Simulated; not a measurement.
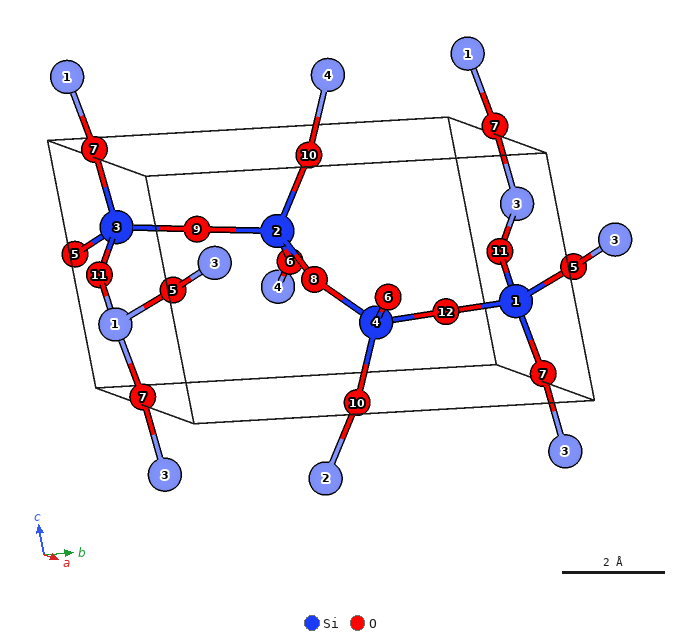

**Figure 1.** The structure (ball-and-stick view of the cell of the calculation, seen slightly off an axis; neighbours outside the cell are drawn fainter; atoms are numbered from 1 in the order of the input).

## Field-gradient calculation, with input and output: SiO2 (part 1 of 2)

SiO2 (P2₁, 12 atoms in the cell), computed with DFT, r2SCAN, plane-wave PAW, default files, scalar-relativistic, no spin polarisation.

The structure derives from a Materials Project entry. It belongs to a series of runs on one base structure; here: functional r2SCAN. Figures and captions count atoms from 1; the log counts them from 0 in places.

## What the program printed
```
Engine: dft, aarch64-unknown-linux-gnu
Pseudopotentials: kind: paw
Pseudopotential: Si, paw, valence charge 4, recommended cutoff 500 eV (meta_gga), Si.paw
Pseudopotential: O, paw, valence charge 6, recommended cutoff 500 eV (meta_gga), O.paw
Functional definition: r2SCAN
  parameter k0 = 0.174
  parameter k1 = 0.065
  parameter a1 = 4.9479
  exchange = r2scan_x(k0 = k0, k1 = k1, a1 = a1)
  correlation = r2scan_c
Crystal: 12 atoms, lattice volume = 200.278 Å³
Basis set: ecut = 500 eV, 5121 PW (Γ), exchange–correlation on 160×256×160 points (64 copies of the dense FFT grid, shifted against one another)
Bands: 44, of which v1, the nominal top of the filled ones, is band 32 counted from 1 (31 counted from 0)
Symmetry: 2 space group operations
Space group: P21 (ITA 4), of the structure as read, at distance tolerance 5.9e-5 Å
k-points: 40 of 108 (time reversal used)
Non-local potential: Si, projectors of the file, l = 0: 2, l = 1: 2, l = 2: 2
Non-local potential: O, projectors of the file, l = 0: 2, l = 1: 2, l = 2: 1
PAW form: soft (Blöchl's): semilocal exchange-correlation on the pseudo side does not see the compensation charge
PAW frozen core: Si, regenerated for the run's functional (the file was generated under x = pbe(κ = 0.804, μ = 0.2195149727645171), c = pbe(β = 0.06672455060314922))
PAW frozen core: O, regenerated for the run's functional (the file was generated under x = pbe(κ = 0.804, μ = 0.2195149727645171), c = pbe(β = 0.06672455060314922))
PAW one-centre angular grid: Si, 302 points (default); XC on 160 Gauss nodes
PAW one-centre angular grid: O, 302 points (default); XC on 160 Gauss nodes
Initial density: superposition of atomic densities (neutral atoms: chi_scale 0, normalization atom), corrected by the library's trained network
Initial wavefunctions: pseudopotential atomic-orbital guess
Functional: x = r2scan, c = r2scan; τ floored in thin density (d = 2e-4 eV/Å³)
SCF iter   1: F=—  HF=-7119.796185 eV  |F-HF|=—  |Δ(HF+E_count)|=         —  Δρ=6.14e-3  dr2=7.33e-2  dr2_τ=1.00e0  ethr=1.77e-3  ⟨swp⟩=7.8  Hψ=9390  notcnv=0  defer=27
preconditioner: auto → Resta (q_TF=auto, 2.256 Å⁻¹)  ε∞=2.4  [insulator: Δε(μ)=6.060 eV  Ē_g=17.550 eV  σ=0.010 eV  W_gap=1.00  n_scr=36 (ndim 8)  ℏωp=21.0 eV  f_vac=0.308  D(μ)=0.00/eV (n_scr^D=0)  ε∞_Penn≈2.4]
SCF iter   2: F=—  HF=-7120.119197 eV  |F-HF|=—  |Δ(HF+E_count)|=   3.23e-1  Δρ=4.01e-3  dr2=1.96e-2  dr2_τ=1.78e-3  ethr=1.14e-4  ⟨swp⟩=3.3  Hψ=3855  notcnv=0  defer=244
SCF iter   3: F=—  HF=-7120.117081 eV  |F-HF|=—  |Δ(HF+E_count)|=   2.12e-3  Δρ=5.50e-4  dr2=6.02e-4  dr2_τ=2.12e-4  ethr=3.06e-5  ⟨swp⟩=2.1  Hψ=2719  notcnv=0  defer=244
SCF iter   4: F=—  HF=-7120.117134 eV  |F-HF|=—  |Δ(HF+E_count)|=   5.29e-5  Δρ=1.78e-4  dr2=3.63e-5  dr2_τ=3.66e-6  ethr=9.41e-7  ⟨swp⟩=2.1  Hψ=3005  notcnv=0  defer=244
SCF iter   5: F=—  HF=-7120.117146 eV  |F-HF|=—  |Δ(HF+E_count)|=   1.14e-5  Δρ=7.87e-5  dr2=1.08e-5  dr2_τ=8.65e-7  ethr=5.68e-8  ⟨swp⟩=2.0  Hψ=2873  notcnv=0  defer=244
SCF iter   6: F=—  HF=-7120.117147 eV  |F-HF|=—  |Δ(HF+E_count)|=   1.35e-6  Δρ=3.80e-5  dr2=2.94e-6  dr2_τ=6.53e-8  ethr=1.68e-8  ⟨swp⟩=2.5  Hψ=2652  notcnv=0  defer=244
SCF iter   7: F=-7120.117148 eV  HF=-7120.117148 eV  |F-HF|=1.82e-7  |Δ(HF+E_count)|=   4.96e-7  Δρ=5.98e-6  dr2=7.91e-8  dr2_τ=4.37e-9  ethr=1.56e-10  ⟨swp⟩=17.3  Hψ=15701  notcnv=0
SCF 1 converged in 7 iterations: F = -7120.117148 eV  dr2 = 7.91e-8
  greatest PAW one-centre occupation: 0.867 electrons in one spin orbital (limit 2), on the O atom at site 10 (counted from 0), in its partial waves of l = 0
WARN: The input density's exchange-correlation potential varies sharply where the density is thin. Do not read a vacuum level from v_tot or v_xc, or from such a field of the output density. On a cell that repeats whose density bears no net charge and no dipole along the vacuum's axis use v_es (v_loc + v_h of the components); under efield.dipole_correction with no amplitude use v_es + v_field, which holds any external_charges[].barrier, or the levels of the report's work_function block, which leave it out; under a non-zero efield.amplitude the vacuum is tilted and has no level; on a cell that repeats and bears such a dipole with no correction it is tilted too, and efield.dipole_correction with no amplitude gives each side of its ramp a level where efield: is served; in a cell that repeats whose density bears a net charge (total_charge, or a fill off its count) it is curved and has none; of a slab under crystal.periodic whose density bears no net charge use v_es, which has a level on each side, short of where the two are joined; of another it falls or rises all the way out and has none; of a slab beside external_charges read slab_vacuum_level instead, which it has where they leave it neutral. The grid or the basis barely resolves most such structure, and the values can differ between equally converged runs; as a rule a tighter scf.convergence.dr2_threshold does not remove it. Where the density itself ripples (under the LDA too) a higher basis.ecutwfc lessens it. The files hold the spikes' plane waves up to the density's cutoff. Files: v_tot and the like, and their columns of v_z.tsv (output.write_potential); v_xc and the like, and their columns of v_comp_z.tsv (output.write_potential_components); where files of the output density stand in their place, no point of their own thin density is over the threshold below, and this is of outcome.potential() and, of a run that writes arrays (npy), the arrays of these names. Measured: with its Gaussian average of σ = 0.25 Å subtracted twice, the exchange-correlation potential is over 0.1 eV at 208 of the grid points where the equally averaged density (valence and model cores) is under 1e-3 e/Å³, and 3.15 eV at the most among them, at an averaged density of 8.0e-4 e/Å³. See output.write_potential in the manual, Limitations
SCF converged after 7 iterations
Free energy (F): -7120.117148 eV
Harris-Foulkes:  -7120.117148 eV  (|F-HF|=1.82e-7)
Internal energy: -7120.117148 eV  (E = F + TS)
E sigma→0 (E₀):  -7120.117148 eV
Fermi energy:    2.883019 eV
--- Per-component energies (eV) ---
  E_band       = -472.975582
  E_kinetic    = 1615.724798
  E_local      = -5120.486192  (includes V_loc(G=0)·N_el)
  E_nonlocal   = 469.912378
  E_hartree    = 1934.722465
  E_xc         = -797.542499
  E_vxc        = -1056.135761  (∫ρ·V_xc dr)
  E_paw        = -3367.650751  (= ΣΔE_a)
  E_vpaw       = -318.416969  (= ΣTr[D̂ρ^β])
  E_aug_tail   = 0.008472  (compensation charges beyond the density's cutoff)
  E_vtau       = 66.981795  (kinetic-family band-sum trace: ∫τ·v_τ [+ j·A + Jᵃ·Aᵃ] dr)
  E_ewald      = -1854.244560
  E_core_change = -0.561259  (= ΣΔE_core)
  E_smearing   = -0.000000  (= −TS)
  E_closure    = -0.000000  (closes the sum)
  Σ components = -7120.117148   (vs F -7120.117148, Δ=0.00e0)
--- Forces (eV/Å), atoms counted from 1 ---
  atom   1  Si    -0.02978263     0.01136540     0.01548310
  atom   2  Si     0.02978263     0.01136540    -0.01548310
  atom   3  Si    -0.02682034    -0.01453579     0.00158920
  atom   4  Si     0.02682034    -0.01453579    -0.00158920
  atom   5  O      0.05429256    -0.09960640    -0.02180612
  atom   6  O     -0.05429256    -0.09960640     0.02180612
  atom   7  O      0.04093980    -0.03822389    -0.01907697
  atom   8  O     -0.04446958     0.14682869     0.00255452
  atom   9  O     -0.00673183    -0.00584316    -0.00994315
  atom  10  O     -0.04093980    -0.03822389     0.01907697
  atom  11  O      0.04446958     0.14682869    -0.00255452
  atom  12  O      0.00673183    -0.00584316     0.00994315
  max |Σ_I F_I| component: 3.03e-5 eV/Å
--- Stress (GPa, compression-positive) ---
       -3.738026       0.000000       0.039983
        0.000000      -3.722968      -0.000000
        0.039978      -0.000000      -3.679748
  P = ⅓ Tr σ = -3.7136 GPa (-37.136 kbar)
--- PAW observables at the nuclei: V_zz in 10²¹ V/m², potentials from the cell's mean, atoms counted from 1 ---
  atom   1  Si V_zz =    +0.215302   η = 0.1180   by run symmetry: allowed
            electrostatic potential = -1351.248520 V   contact ρ = 12778.844971 e/Å³
  atom   2  Si V_zz =    +0.215302   η = 0.1180   by run symmetry: allowed
            electrostatic potential = -1351.248520 V   contact ρ = 12778.844971 e/Å³
  atom   3  Si V_zz =    +0.188465   η = 0.4413   by run symmetry: allowed
            electrostatic potential = -1351.246173 V   contact ρ = 12778.847706 e/Å³
  atom   4  Si V_zz =    +0.188465   η = 0.4413   by run symmetry: allowed
            electrostatic potential = -1351.246173 V   contact ρ = 12778.847706 e/Å³
  atom   5  O  V_zz =   +10.361016   η = 0.0548   by run symmetry: allowed   C_q = -6.4085 MHz
            electrostatic potential = -616.720598 V   contact ρ = 2147.808074 e/Å³
  atom   6  O  V_zz =   +10.361016   η = 0.0548   by run symmetry: allowed   C_q = -6.4085 MHz
            electrostatic potential = -616.720598 V   contact ρ = 2147.808074 e/Å³
  atom   7  O  V_zz =   +10.528939   η = 0.0209   by run symmetry: allowed   C_q = -6.5124 MHz
            electrostatic potential = -616.714636 V   contact ρ = 2147.636471 e/Å³
  atom   8  O  V_zz =   +10.179284   η = 0.0852   by run symmetry: allowed   C_q = -6.2961 MHz
            electrostatic potential = -616.724740 V   contact ρ = 2147.984559 e/Å³
  atom   9  O  V_zz =   +10.561229   η = 0.0050   by run symmetry: allowed   C_q = -6.5323 MHz
            electrostatic potential = -616.694729 V   contact ρ = 2147.563784 e/Å³
  atom  10  O  V_zz =   +10.528939   η = 0.0209   by run symmetry: allowed   C_q = -6.5124 MHz
            electrostatic potential = -616.714636 V   contact ρ = 2147.636471 e/Å³
  atom  11  O  V_zz =   +10.179284   η = 0.0852   by run symmetry: allowed   C_q = -6.2961 MHz
            electrostatic potential = -616.724740 V   contact ρ = 2147.984559 e/Å³
  atom  12  O  V_zz =   +10.561229   η = 0.0050   by run symmetry: allowed   C_q = -6.5323 MHz
            electrostatic potential = -616.694729 V   contact ρ = 2147.563784 e/Å³
--- Band table (eV; the first three rows and the last of 40) ---
  k-point 0: bands = ["-20.4489", "-20.0366", "-19.1305", "-18.5084", "-18.5008", "-18.4908", "-18.4900", "-18.4829", "-10.1334", "-9.0031", "-6.7885", "-6.0909", "-6.0206", "-5.9983", "-5.7731", "-5.7455", "-3.1566", "-2.7284", "-2.7104", "-2.5280", "-2.4942", "-2.1553", "-2.1196", "-2.1068", "-2.0695", "-2.0305", "-1.2816", "-1.1016", "-0.3176", "-0.2134", "-0.1501", "-0.1316", "5.8798", "8.2282", "8.6472", "9.2287", "9.6801", "9.7032", "9.7268", "9.7943", "10.9159", "10.9275", "12.2820", "12.5096"]
  k-point 1: bands = ["-20.3816", "-19.9625", "-19.2173", "-18.6080", "-18.5155", "-18.5065", "-18.4932", "-18.4842", "-9.9221", "-8.7917", "-7.0299", "-6.1439", "-6.0592", "-5.9191", "-5.6910", "-5.6766", "-3.1719", "-2.7896", "-2.7141", "-2.5526", "-2.4617", "-2.3798", "-2.2115", "-2.0851", "-1.9300", "-1.8974", "-1.3427", "-1.2545", "-0.4121", "-0.3429", "-0.2901", "-0.2663", "6.2134", "8.5511", "8.7531", "9.3939", "9.7836", "9.8356", "9.9735", "10.0676", "10.8383", "11.1483", "11.6245", "12.1643"]
  k-point 2: bands = ["-20.2023", "-19.7632", "-19.4407", "-18.8919", "-18.5280", "-18.5114", "-18.4979", "-18.4885", "-9.3950", "-8.2602", "-7.5594", "-6.4942", "-5.9516", "-5.8075", "-5.5677", "-5.5466", "-3.1974", "-2.8882", "-2.7928", "-2.7065", "-2.6236", "-2.3751", "-2.2655", "-2.0485", "-1.7399", "-1.6444", "-1.5674", "-1.4280", "-0.7844", "-0.6833", "-0.6266", "-0.2951", "7.0745", "8.9758", "9.2443", "9.3145", "9.9553", "10.0123", "10.4971", "10.6991", "10.7416", "11.2324", "11.6558", "11.9614"]
  k-point 39: bands = ["-19.9880", "-19.8289", "-19.3640", "-19.1699", "-18.5187", "-18.5181", "-18.5079", "-18.5015", "-8.9362", "-8.5343", "-7.3245", "-6.8727", "-5.7184", "-5.7105", "-5.5708", "-5.5516", "-3.1751", "-3.1071", "-2.8088", "-2.7001", "-2.6243", "-2.5896", "-2.1860", "-2.0850", "-1.9505", "-1.7765", "-1.2347", "-1.1377", "-1.0365", "-0.8975", "-0.6028", "-0.3030", "8.3651", "8.4049", "8.8412", "9.0590", "9.9248", "10.1948", "10.5992", "10.7463", "11.2398", "11.5490", "11.6358", "11.7498"]
--- Löwdin populations: 12 sites ---
  site symbol       q [e]
     0     Si      2.1141
     1     Si      2.1141
     2     Si      2.1139
     3     Si      2.1139
     4      O      6.8360
     5      O      6.8360
     6      O      6.8369
     7      O      6.8353
     8      O      6.8368
     9      O      6.8369
    10      O      6.8353
    11      O      6.8368
  spilling = 0.013343 (of n_electrons = 64.000000)
```

## File populations.tsv
```
# site	symbol	l	j	q
# orbitals = lowdin
# n_electrons = 64.000000
# spilling = 0.013343
0	Si	0_3S	-	0.653900
0	Si	1_3P	-	1.460190
1	Si	0_3S	-	0.653900
1	Si	1_3P	-	1.460190
2	Si	0_3S	-	0.654094
2	Si	1_3P	-	1.459772
3	Si	0_3S	-	0.654094
3	Si	1_3P	-	1.459772
4	O	0_2S	-	1.597049
4	O	1_2P	-	5.238981
5	O	0_2S	-	1.597049
5	O	1_2P	-	5.238981
6	O	0_2S	-	1.593097
6	O	1_2P	-	5.243806
7	O	0_2S	-	1.601170
7	O	1_2P	-	5.234150
8	O	0_2S	-	1.590537
8	O	1_2P	-	5.246289
9	O	0_2S	-	1.593097
9	O	1_2P	-	5.243806
10	O	0_2S	-	1.601170
10	O	1_2P	-	5.234150
11	O	0_2S	-	1.590537
11	O	1_2P	-	5.246289
```

The run behind this (12 atoms in its input) took 1.8 min on one thread of Arm Neoverse V2, with a peak memory of 0.88 GiB. Command: `dft run input.yaml --threads 1 --pin off --max-ram 3072MiB --backend cpu --events-out ev --progress --plain --runs-dir out`. The host was shared with other jobs. The program was a development build.
